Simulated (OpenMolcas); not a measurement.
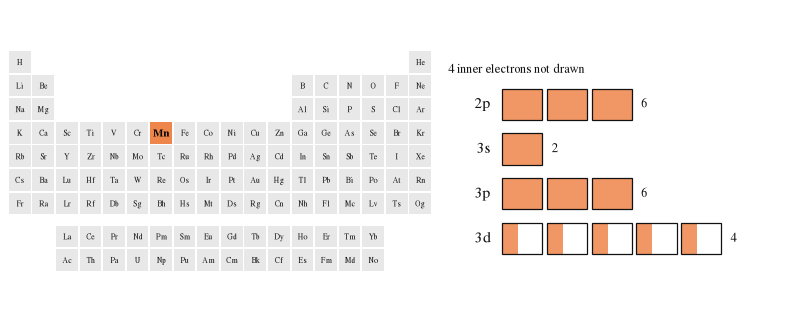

**Figure 1.** Left, the place of manganese in the periodic table; right, the outer shells of the leading configuration of the lowest level: a box for each of the 2l + 1 orbitals, shaded by the share of the shell that is filled, with the electron count at the right.

**Run report: Mn³⁺, multiconfigurational calculation (part 1 of 2)**

System: Mn³⁺, among 3 point charges of −1.95 e at 1.96 Å, trigonal planar (D3h), whose field is part of the energies.
Method: state-averaged CASSCF, active space 4 electrons in the shell 3d, basis ANO-RCC-VDZP, DKH2 scalar Hamiltonian, spin-orbit coupling by RASSI with atomic mean-field integrals (OpenMolcas).

## Input file
```
&GATEWAY
Coord
1

Mn 0.0 0.0 0.0
Basis=ANO-RCC-VDZP
Group=NoSym
NoMove
AngMom=0.0 0.0 0.0
AMFI
XField
3 Angstrom 0
1.960000 0.000000 0.000000 -1.950000
-0.980000 1.697410 0.000000 -1.950000
-0.980000 -1.697410 0.000000 -1.950000
&SEWARD
&RASSCF
FileOrb=start.orb
Symmetry=1
Spin=5
nActEl=4 0 0
Inactive=9
Ras2=5
CIRoot=5 5 1
SDav=5
CIMx=300
Iter=120 100
PrWF=0.3
OrbListing=Nothing
MaxOrb=0
>>> COPY $Project.JobIph JOB001
&RASSCF
FileOrb=start.orb
Symmetry=1
Spin=3
nActEl=4 0 0
Inactive=9
Ras2=5
CIRoot=45 45 1
SDav=45
CIMx=300
Iter=120 100
PrWF=0.3
OrbListing=Nothing
MaxOrb=0
>>> COPY $Project.JobIph JOB002
&RASSCF
FileOrb=start.orb
Symmetry=1
Spin=1
nActEl=4 0 0
Inactive=9
Ras2=5
CIRoot=50 50 1
SDav=50
CIMx=300
Iter=120 100
PrWF=0.3
OrbListing=Nothing
MaxOrb=0
>>> COPY $Project.JobIph JOB003
&RASSI
NrOfJobIphs=3 5 45 50
1 2 3 4 5
1 2 3 4 5 6 7 8 9 10 11 12 13 14 15 16 17 18 19 20 21 22 23 24 25 26 27
28 29 30 31 32 33 34 35 36 37 38 39 40 41 42 43 44 45
1 2 3 4 5 6 7 8 9 10 11 12 13 14 15 16 17 18 19 20 21 22 23 24 25 26 27
28 29 30 31 32 33 34 35 36 37 38 39 40 41 42 43 44 45 46 47 48 49 50
IphNames
JOB001
JOB002
JOB003
EJob
SpinOrbit
DIPRint=1.0
SOCoupling=1000.0
Subsets=2
Property=9
'ANGMOM' 1 'ANGMOM' 2 'ANGMOM' 3 'MLTPL  1' 1 'MLTPL  1' 2 'MLTPL  1' 3
'AMFI' 1 'AMFI' 2 'AMFI' 3
SOProperty=3
'ANGMOM' 1 'ANGMOM' 2 'ANGMOM' 3
```

The file start.orb holds starting orbitals from an earlier step. A driver script formed the levels outside the program, from RASSI's spin-orbit matrix and the active-space energies, averaged over the components of each term or state.

Launched with:
```bash
OMP_NUM_THREADS=1 MOLCAS_MEM=1689 MOLCAS_PROJECT=a pymolcas a.inp > a.log  # once for each step of the input, in one work folder
```

## The program's output (extracts)
```
--- SEWARD ---
Basis set label: MN.ANO-RCC...5S4P2D1F.

      Electronic valence basis set:
      ------------------
      Associated Effective Charge  25.000000 au
      Associated Actual Charge     25.000000 au
      Nuclear Model: Point charge

      Shell  nPrim  nBasis  Cartesian Spherical Contaminant
         s      21       5        X
         p      15       4        X
         d      10       2                 X
         f       6       1                 X
                  Relativistic Douglas-Kroll-Hess integrals:
                    - DKH order of Hamiltonian: 2
                    - DKH order of Properties : 0
                  Atomic mean-field integrals
--- RASSCF ---
Wave function specifications:
      -----------------------------

      Number of closed shell electrons          18
      Number of electrons in active shells       4
      Max number of holes in RAS1 space          0
      Max nr of electrons in RAS3 space          0
      Number of inactive orbitals                9
      Number of active orbitals                  5
      Number of secondary orbitals              20
      Spin quantum number                      2.0
      State symmetry                             1
Orbital specifications:
      -----------------------

      Symmetry species                           1
                                                 a
      Frozen orbitals                            0
      Inactive orbitals                          9
      Active orbitals                            5
      RAS1 orbitals                              0
      RAS2 orbitals                              5
      RAS3 orbitals                              0
      Secondary orbitals                        20
      Deleted orbitals                           0
      Number of basis functions                 34
      Number of CSFs                             5
      Number of root(s) required                 5
      Iter CI   SX   CI       RASSCF       Energy    max ROT     max BLB   max BLB  Level Ln srch  Step   QN
          iter iter root      energy       change     param      element    value   shift minimum  type update
 Nr of preliminary CI iterations:   1
      Total energies have been shifted. Add                -1000.00 au
        1   1    8    0  -159.96217740    0.00E+00  -1.83E-01*   7  20 1 -3.46E-01*  0.00   0.00    SX    NO
        2   1    8    0  -160.12144635   -1.59E-01* -6.69E-02    9  22 1  2.35E-01*  0.22   0.00    SX    NO
        3   1    7    0  -160.14341207   -2.20E-02* -3.41E-02    7  20 1 -8.01E-02*  0.08   0.00    SX    NO
        4   1    7    0  -160.14715337   -3.74E-03* -1.89E-02    9  22 1  4.65E-02*  0.15   0.00    SX    NO
        5   1    7    0  -160.14836466   -1.21E-03* -6.52E-03    7  20 1 -2.41E-02*  0.11   0.66    QN   YES
        6   1    5    0  -160.14883548   -4.71E-04*  4.20E-04    8  21 1 -6.15E-04*  0.12   1.02    QN   YES
        7   1    5    0  -160.14883576   -2.81E-07* -1.53E-04   12  16 1  1.03E-04*  0.12   0.81    QN   YES
        8   1    4    0  -160.14883579   -2.90E-08* -9.90E-06    9  22 1  1.82E-05   0.12   0.96    QN   YES
        9   1    3    0  -160.14883579   -4.87E-10  -2.16E-06    7  14 1  5.24E-06   0.12   1.12    QN   YES
      Convergence after  9 iterations
       10   1    3    0  -160.14883579   -3.14E-11  -2.16E-06    8  10 1 -7.26E-07   0.12   1.12    QN   YES
      Natural orbitals and occupation numbers for root  1
      sym 1:   1.000000  -0.000000   1.000000   1.000000   1.000000
      Natural orbitals and occupation numbers for root  2
      sym 1:  -0.000000   1.000000   1.000000   1.000000   1.000000
      Natural orbitals and occupation numbers for root  3
      sym 1:   1.000000   1.000000   1.000000  -0.000000   1.000000
::    RASSCF root number  1 Total energy:  -1160.17034921
::    RASSCF root number  2 Total energy:  -1160.17034921
::    RASSCF root number  3 Total energy:  -1160.13715194
::    RASSCF root number  4 Total energy:  -1160.13715194
::    RASSCF root number  5 Total energy:  -1160.12917664
--- RASSCF ---
Wave function specifications:
      -----------------------------

      Number of closed shell electrons          18
      Number of electrons in active shells       4
      Max number of holes in RAS1 space          0
      Max nr of electrons in RAS3 space          0
      Number of inactive orbitals                9
      Number of active orbitals                  5
      Number of secondary orbitals              20
      Spin quantum number                      1.0
      State symmetry                             1
Orbital specifications:
      -----------------------

      Symmetry species                           1
                                                 a
      Frozen orbitals                            0
      Inactive orbitals                          9
      Active orbitals                            5
      RAS1 orbitals                              0
      RAS2 orbitals                              5
      RAS3 orbitals                              0
      Secondary orbitals                        20
      Deleted orbitals                           0
      Number of basis functions                 34
      Number of CSFs                            45
      Number of root(s) required                45
      Iter CI   SX   CI       RASSCF       Energy    max ROT     max BLB   max BLB  Level Ln srch  Step   QN
          iter iter root      energy       change     param      element    value   shift minimum  type update
 Nr of preliminary CI iterations:   1
      Total energies have been shifted. Add                -1000.00 au
        1   1    7    0  -159.98534774    0.00E+00   1.75E-02   12  25 1 -1.70E-02*  0.11   0.00    SX    NO
        2   1    7    0  -159.98640604   -1.06E-03* -6.52E-03    9  20 1 -2.08E-02*  0.08   0.00    SX    NO
        3   1    7    0  -159.98656699   -1.61E-04* -4.41E-03    7  22 1  8.83E-03*  0.09   0.00    SX    NO
        4   1    6    0  -159.98661752   -5.05E-05* -2.62E-03    7  22 1 -5.53E-03*  0.09   0.00    SX    NO
        5   1    6    0  -159.98663393   -1.64E-05* -1.01E-03    7  22 1  3.12E-03*  0.09   0.63    QN   YES
        6   1    4    0  -159.98664228   -8.35E-06*  1.52E-05    7  22 1  1.29E-05   0.09   1.01    QN   YES
        7   1    4    0  -159.98664228   -5.38E-10  -5.80E-06   12  16 1 -3.11E-06   0.09   0.88    QN   YES
      Convergence after  7 iterations
        8   1    4    0  -159.98664228   -3.02E-11  -5.80E-06    9  20 1 -6.44E-07   0.09   0.88    QN   YES
      Natural orbitals and occupation numbers for root  1
      sym 1:   0.532942   1.297358   0.818378   0.532944   0.818379
      Natural orbitals and occupation numbers for root  2
      sym 1:   0.532732   1.297372   0.818581   0.532734   0.818581
      Natural orbitals and occupation numbers for root  3
      sym 1:   0.977749   0.970726   0.051541   1.022173   0.977811
::    RASSCF root number  1 Total energy:  -1160.05827387
::    RASSCF root number  2 Total energy:  -1160.05823531
::    RASSCF root number  3 Total energy:  -1160.05785353
::    RASSCF root number  4 Total energy:  -1160.05785353
::    RASSCF root number  5 Total energy:  -1160.05750572
::    RASSCF root number  6 Total energy:  -1160.05750572
::    RASSCF root number  7 Total energy:  -1160.05718226
::    RASSCF root number  8 Total energy:  -1160.05305633
::    RASSCF root number  9 Total energy:  -1160.05305633
::    RASSCF root number 10 Total energy:  -1160.04095926
::    RASSCF root number 11 Total energy:  -1160.04009371
::    RASSCF root number 12 Total energy:  -1160.04009371
::    RASSCF root number 13 Total energy:  -1160.03629353
::    RASSCF root number 14 Total energy:  -1160.03622289
::    RASSCF root number 15 Total energy:  -1160.03374991
::    RASSCF root number 16 Total energy:  -1160.03374991
::    RASSCF root number 17 Total energy:  -1160.02942483
::    RASSCF root number 18 Total energy:  -1160.02942483
::    RASSCF root number 19 Total energy:  -1160.02318852
::    RASSCF root number 20 Total energy:  -1160.02246187
::    RASSCF root number 21 Total energy:  -1160.02246187
::    RASSCF root number 22 Total energy:  -1160.01999386
::    RASSCF root number 23 Total energy:  -1160.01691604
::    RASSCF root number 24 Total energy:  -1160.01691604
::    RASSCF root number 25 Total energy:  -1160.01484744
::    RASSCF root number 26 Total energy:  -1160.01484744
::    RASSCF root number 27 Total energy:  -1160.00689386
::    RASSCF root number 28 Total energy:  -1160.00689386
::    RASSCF root number 29 Total energy:  -1160.00396926
::    RASSCF root number 30 Total energy:  -1160.00389125
--- RASSCF ---
Wave function specifications:
      -----------------------------

      Number of closed shell electrons          18
      Number of electrons in active shells       4
      Max number of holes in RAS1 space          0
      Max nr of electrons in RAS3 space          0
      Number of inactive orbitals                9
      Number of active orbitals                  5
      Number of secondary orbitals              20
      Spin quantum number                      0.0
      State symmetry                             1
Orbital specifications:
      -----------------------

      Symmetry species                           1
                                                 a
      Frozen orbitals                            0
      Inactive orbitals                          9
      Active orbitals                            5
      RAS1 orbitals                              0
      RAS2 orbitals                              5
      RAS3 orbitals                              0
      Secondary orbitals                        20
      Deleted orbitals                           0
      Number of basis functions                 34
      Number of CSFs                            50
      Number of root(s) required                50
      Iter CI   SX   CI       RASSCF       Energy    max ROT     max BLB   max BLB  Level Ln srch  Step   QN
          iter iter root      energy       change     param      element    value   shift minimum  type update
 Nr of preliminary CI iterations:   1
      Total energies have been shifted. Add                -1000.00 au
        1   1    7    0  -159.90619584    0.00E+00  -7.74E-03   13  23 1 -8.63E-03*  0.09   0.00    SX    NO
        2   1    7    0  -159.90645967   -2.64E-04* -2.78E-03    9  20 1 -1.07E-02*  0.08   0.00    SX    NO
        3   1    6    0  -159.90650217   -4.25E-05* -1.87E-03    7  22 1  4.66E-03*  0.08   0.00    SX    NO
        4   1    6    0  -159.90651585   -1.37E-05*  1.05E-03    7  22 1 -2.96E-03*  0.08   0.00    SX    NO
        5   1    6    0  -159.90652047   -4.62E-06*  3.91E-04    7  22 1  1.70E-03*  0.08   0.63    QN   YES
        6   1    4    0  -159.90652291   -2.44E-06* -2.39E-06   13  23 1 -3.20E-06   0.08   1.00    QN   YES
        7   1    3    0  -159.90652291   -5.25E-11  -8.34E-07    8  21 1 -9.88E-07   0.08   0.95    QN   YES
      Convergence after  7 iterations
        8   1    3    0  -159.90652291   -3.41E-12  -8.34E-07    7  22 1 -1.46E-07   0.08   0.95    QN   YES
      Natural orbitals and occupation numbers for root  1
      sym 1:   0.390893   1.215972   1.215972   0.390893   0.786270
      Natural orbitals and occupation numbers for root  2
      sym 1:   0.295653   1.003048   1.277585   0.427815   0.995898
      Natural orbitals and occupation numbers for root  3
      sym 1:   1.277585   0.295323   0.995898   0.428221   1.002972
::    RASSCF root number  1 Total energy:  -1160.01223843
::    RASSCF root number  2 Total energy:  -1160.01068662
::    RASSCF root number  3 Total energy:  -1160.01068662
::    RASSCF root number  4 Total energy:  -1160.00632378
::    RASSCF root number  5 Total energy:  -1160.00632378
::    RASSCF root number  6 Total energy:  -1160.00066318
::    RASSCF root number  7 Total energy:  -1160.00065199
::    RASSCF root number  8 Total energy:  -1159.99646841
::    RASSCF root number  9 Total energy:  -1159.99646841
::    RASSCF root number 10 Total energy:  -1159.98805518
::    RASSCF root number 11 Total energy:  -1159.98440732
::    RASSCF root number 12 Total energy:  -1159.98440731
::    RASSCF root number 13 Total energy:  -1159.98404516
::    RASSCF root number 14 Total energy:  -1159.98402941
::    RASSCF root number 15 Total energy:  -1159.98398963
::    RASSCF root number 16 Total energy:  -1159.98398963
::    RASSCF root number 17 Total energy:  -1159.98258800
::    RASSCF root number 18 Total energy:  -1159.98258800
::    RASSCF root number 19 Total energy:  -1159.97844965
::    RASSCF root number 20 Total energy:  -1159.97844965
::    RASSCF root number 21 Total energy:  -1159.97028100
::    RASSCF root number 22 Total energy:  -1159.97028079
::    RASSCF root number 23 Total energy:  -1159.96330318
::    RASSCF root number 24 Total energy:  -1159.94741003
::    RASSCF root number 25 Total energy:  -1159.94741003
::    RASSCF root number 26 Total energy:  -1159.94590386
::    RASSCF root number 27 Total energy:  -1159.94590386
::    RASSCF root number 28 Total energy:  -1159.93681805
::    RASSCF root number 29 Total energy:  -1159.92924247
::    RASSCF root number 30 Total energy:  -1159.91880523
```

(Continued in part 2.) Outcome of the run: converged.

Run time: the OpenMolcas run behind this took 25 s on one thread (processor not recorded).
